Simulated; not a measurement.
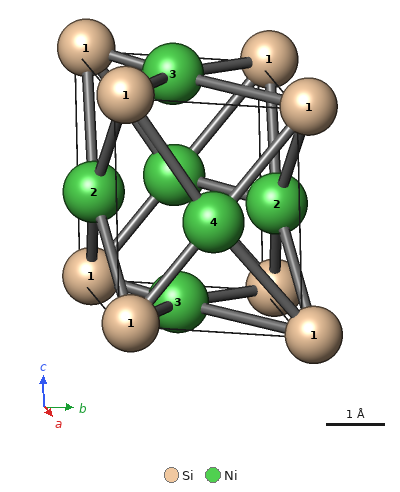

Fig. 1: The structure (ball-and-stick view of the cell of the calculation, set on other vectors, seen slightly off an axis; atoms are numbered from 1 in the order of the input).

## Ni$_{3}$Si: single-point calculation

The run: single-point calculation of Ni$_{3}$Si (4 atoms in the cell). Method and program: DFT PBE, scalar-relativistic, plane waves, PAW, no spin polarisation.

The structure derives from an entry of the Crystallography Open Database. It belongs to a series of runs on one base structure; here: all atoms moved at random, sigma 0.25 A a component, cell strained at random, sigma 0.1. Figures and captions count atoms from 1; the log counts them from 0 in places.

## What the program printed
```
Engine: dft, aarch64-unknown-linux-gnu
Pseudopotentials: kind: paw
Pseudopotential: Si, paw, valence charge 4, recommended cutoff 420 eV (normal), Si.paw
Pseudopotential: Ni, paw, valence charge 18, recommended cutoff 420 eV (normal), Ni.paw
Functional definition: PBE
  parameter kappa = 0.804
  parameter beta = 0.06672455060314922
  exchange = pbe_x(kappa = kappa, mu = beta*pi^2/3)
  correlation = pbe_c(beta = beta)
Crystal: 4 atoms, lattice volume = 41.845 Å³
Basis set: ecut = 420 eV, 823 PW (Γ), exchange–correlation on 48×54×48 points (8 copies of the dense FFT grid, shifted against one another)
Bands: 35, of which v1, the nominal top of the filled ones, is band 29 counted from 1 (28 counted from 0)
Symmetry: 1 space group operations
Space group: P1 (ITA 1), of the structure as read, at distance tolerance 3.5e-5 Å
k-points: 504 of 1000 (time reversal used)
Non-local potential: Si, projectors of the file, l = 0: 2, l = 1: 2, l = 2: 2
Non-local potential: Ni, projectors of the file, l = 0: 3, l = 1: 2, l = 2: 3, l = 3: 1
PAW form: soft (Blöchl's): semilocal exchange-correlation on the pseudo side does not see the compensation charge
PAW one-centre angular grid: Si, 110 points (default); XC on 64 Gauss nodes
PAW one-centre angular grid: Ni, 590 points (default); XC on 64 Gauss nodes
Initial density: superposition of atomic densities (neutral atoms: chi_scale 0, normalization atom), corrected by the library's trained network
Initial wavefunctions: pseudopotential atomic-orbital guess
Functional: x = pbe(κ = 0.804, μ = 0.2195149727645171), c = pbe(β = 0.06672455060314922)
SCF iter   1: F=—  HF=-18152.918522 eV  |F-HF|=—  |Δ(HF+E_count)|=         —  Δρ=9.82e-3  dr2=2.73e-2  ethr=1.77e-3  ⟨swp⟩=5.2  Hψ=68741  notcnv=0
preconditioner: auto → Kerker (q_TF=auto, 2.881 Å⁻¹)  [metal: Δε(μ)=0.008 eV  Ē_g=7.725 eV  σ=0.150 eV  W_gap=0.03  n_scr=18 (ndim 8)  ℏωp=33.5 eV  f_vac=0.000  D(μ)=2.22/eV (n_scr^D=20)]
SCF iter   2: F=—  HF=-18152.916484 eV  |F-HF|=—  |Δ(HF+E_count)|=   2.04e-3  Δρ=3.81e-3  dr2=4.09e-3  ethr=4.71e-5  ⟨swp⟩=2.0  Hψ=23354  notcnv=0
SCF iter   3: F=—  HF=-18152.916157 eV  |F-HF|=—  |Δ(HF+E_count)|=   3.27e-4  Δρ=1.10e-3  dr2=5.05e-4  ethr=7.06e-6  ⟨swp⟩=1.2  Hψ=17292  notcnv=0
SCF iter   4: F=—  HF=-18152.916124 eV  |F-HF|=—  |Δ(HF+E_count)|=   3.33e-5  Δρ=2.52e-4  dr2=2.37e-5  ethr=8.71e-7  ⟨swp⟩=2.3  Hψ=29399  notcnv=0
SCF iter   5: F=—  HF=-18152.916060 eV  |F-HF|=—  |Δ(HF+E_count)|=   6.33e-5  Δρ=1.57e-4  dr2=6.86e-6  ethr=4.09e-8  ⟨swp⟩=2.0  Hψ=28441  notcnv=0
SCF iter   6: F=—  HF=-18152.916059 eV  |F-HF|=—  |Δ(HF+E_count)|=   1.34e-6  Δρ=5.02e-5  dr2=6.67e-7  ethr=1.18e-8  ⟨swp⟩=2.0  Hψ=26167  notcnv=0
SCF iter   7: F=-18152.916059 eV  HF=-18152.916059 eV  |F-HF|=5.52e-8  |Δ(HF+E_count)|=   3.34e-8  Δρ=1.32e-5  dr2=7.73e-8  ethr=1.72e-10  ⟨swp⟩=8.3  Hψ=86301  notcnv=0
SCF 1 converged in 7 iterations: F = -18152.916059 eV  dr2 = 7.73e-8
  greatest PAW one-centre occupation: 1.002 electrons in one spin orbital (limit 2), on the Ni atom at site 2 (counted from 0), in its partial waves of l = 1
SCF converged after 7 iterations
Free energy (F): -18152.916059 eV
Harris-Foulkes:  -18152.916059 eV  (|F-HF|=5.52e-8)
Internal energy: -18152.890637 eV  (E = F + TS)
E sigma→0 (E₀):  -18152.903348 eV
Entropy (-TS):   -0.025422 eV (-6.355 meV/atom)
Fermi energy:    18.256246 eV
--- Per-component energies (eV) ---
  E_band       = -819.538575
  E_kinetic    = 909.742918
  E_local      = -11744.319435  (includes V_loc(G=0)·N_el)
  E_nonlocal   = 1943.706617
  E_hartree    = 5024.784079
  E_xc         = -316.332075
  E_vxc        = -383.787703  (∫ρ·V_xc dr)
  E_paw        = -5410.949551  (= ΣΔE_a)
  E_vpaw       = -1594.445990  (= ΣTr[D̂ρ^β])
  E_aug_tail   = 0.001562  (compensation charges beyond the density's cutoff)
  E_ewald      = -8559.524752
  E_smearing   = -0.025422  (= −TS)
  E_closure    = -0.000000  (closes the sum)
  Σ components = -18152.916059   (vs F -18152.916059, Δ=0.00e0)
--- Forces (eV/Å), atoms counted from 1 ---
  atom   1  Si     9.42598364     0.76646536     8.65242750
  atom   2  Ni    -1.87184171     0.61203541    -1.79700247
  atom   3  Ni    -8.68709088    -1.96294123    -9.22531312
  atom   4  Ni     1.13296059     0.58449369     2.37002012
  max |Σ_I F_I| component: 1.32e-4 eV/Å
--- Stress (GPa, compression-positive) ---
       72.817128       4.594767      45.486239
        4.594770       4.546478       3.690175
       45.486239       3.690161      57.357041
  P = ⅓ Tr σ = 44.9069 GPa (449.069 kbar)
--- Band table (eV; the first three rows and the last of 504) ---
  k-point 0: bands = ["-85.5809", "-84.9595", "-84.8810", "-46.4339", "-45.8952", "-45.7768", "-45.5258", "-45.4673", "-45.3491", "-45.3264", "-45.2050", "-45.1305", "5.9273", "12.7311", "13.3262", "13.6020", "13.7571", "14.3434", "14.5765", "14.8719", "15.5386", "16.2128", "16.3843", "16.7790", "17.1267", "17.5331", "17.7527", "18.0063", "18.8601", "19.2917", "20.5946", "21.5866", "24.8756", "25.4594", "26.3619"]
  k-point 1: bands = ["-85.5809", "-84.9579", "-84.8825", "-46.4341", "-45.8955", "-45.7760", "-45.5219", "-45.4638", "-45.3494", "-45.3263", "-45.2088", "-45.1359", "6.0726", "12.8127", "13.2571", "13.6228", "13.7912", "14.3144", "14.5683", "14.8689", "15.5377", "16.2144", "16.3509", "16.7589", "17.1074", "17.5948", "17.8351", "17.9232", "18.5661", "19.5360", "19.9630", "21.6581", "24.8876", "26.3540", "26.5596"]
  k-point 2: bands = ["-85.5808", "-84.9534", "-84.8870", "-46.4347", "-45.8965", "-45.7740", "-45.5117", "-45.4534", "-45.3516", "-45.3252", "-45.2194", "-45.1506", "6.5004", "12.8600", "13.0808", "13.6336", "13.9740", "14.2065", "14.6185", "14.9495", "15.5051", "16.1900", "16.2709", "16.6714", "17.0179", "17.5259", "17.6412", "18.1708", "18.3135", "18.6562", "20.4763", "21.7309", "24.8334", "25.4341", "27.4117"]
  k-point 503: bands = ["-85.5804", "-84.9354", "-84.9046", "-46.4389", "-45.9057", "-45.7692", "-45.5685", "-45.4485", "-45.3879", "-45.3241", "-45.1878", "-45.1050", "9.7927", "13.0737", "13.3229", "13.5006", "14.0279", "14.1801", "14.9924", "15.2847", "15.2954", "15.6334", "16.0756", "16.5889", "16.7597", "17.1535", "17.2829", "17.5390", "17.6661", "18.0678", "18.7108", "19.3093", "21.3350", "22.5715", "23.8069"]
```

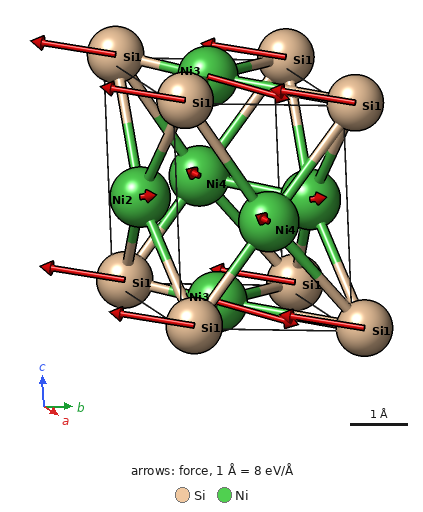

Fig. 2: Forces on the atoms as red arrows (ball-and-stick view of the cell of the calculation, set on other vectors, seen slightly off an axis; atoms are numbered from 1 in the order of the input). The largest act on Ni3 (12.82 eV/Å); Si1 (12.82 eV/Å). The geometry is not a stationary point of this energy.

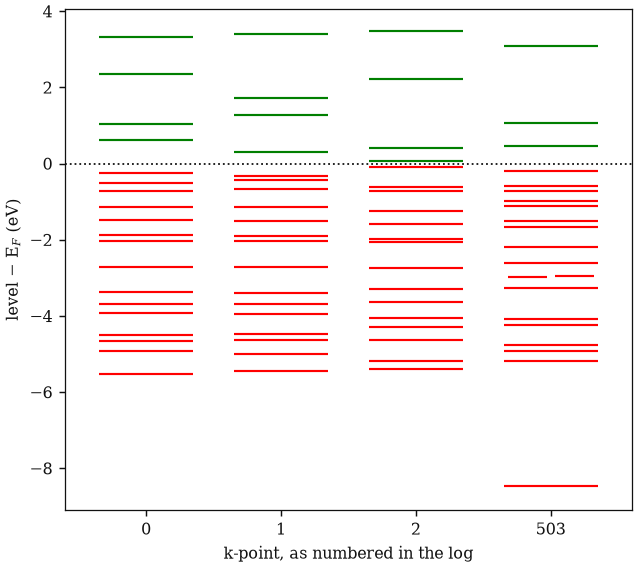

Fig. 3: Kohn–Sham levels near the Fermi level (dotted) at the few k-points that the log prints; levels within 0.02 eV of each other stand side by side. The system is metallic on the full mesh.

This output came from the following input.

## The input
```yaml
crystal:
  lattice:
    - [3.3073261592, 0.2326955718, -0.0614336665]
    - [0.2326955718, 4.016990585, 0.1867121636]
    - [-0.0614336665, 0.1867121636, 3.1728506897]
  atoms:
    - { symbol: Si, position: [-0.0524653889, 0.0238958185, -0.0482515054] }
    - { symbol: Ni, position: [0.0215673424, 0.4847335281, 0.4878936538] }
    - { symbol: Ni, position: [0.551112236, 0.003345747, 0.5970964338] }
    - { symbol: Ni, position: [0.4797858106, 0.4880249064, -0.0367385822] }
basis:
  ecutwfc: 420
kpoints:
  mp_grid: { grid: [10, 10, 10] }
hamiltonian:
  xc: pbe
scf:
  occupations: { method: gaussian, width: 0.15 }
output:
  forces: true
  stress: true
  eigenvalues: true
```

Run as:
```bash
dft run input.yaml --threads 2 --pin off --max-ram 5120MiB --backend cpu --events-out ev --progress --plain --runs-dir out
```

## Summary

```csv
quantity,value
outcome,converged
space group (tolerance 0.01 Å),P1 (1)
electrons treated,58
free energy,−18152.9161 eV
Fermi energy,18.256 eV
gap on the k-point mesh,none (metallic)
pressure,44.91 GPa
largest force (length of the vector),12.823 eV/Å
hardware,"2 threads of Arm Neoverse V2, 24 GiB of memory available, shared host"
wall time,28 s (CPU time 55 s)
peak memory,0.77 GiB
```

## Remarks

The run has no spin polarisation, so a magnetic state may lie lower.
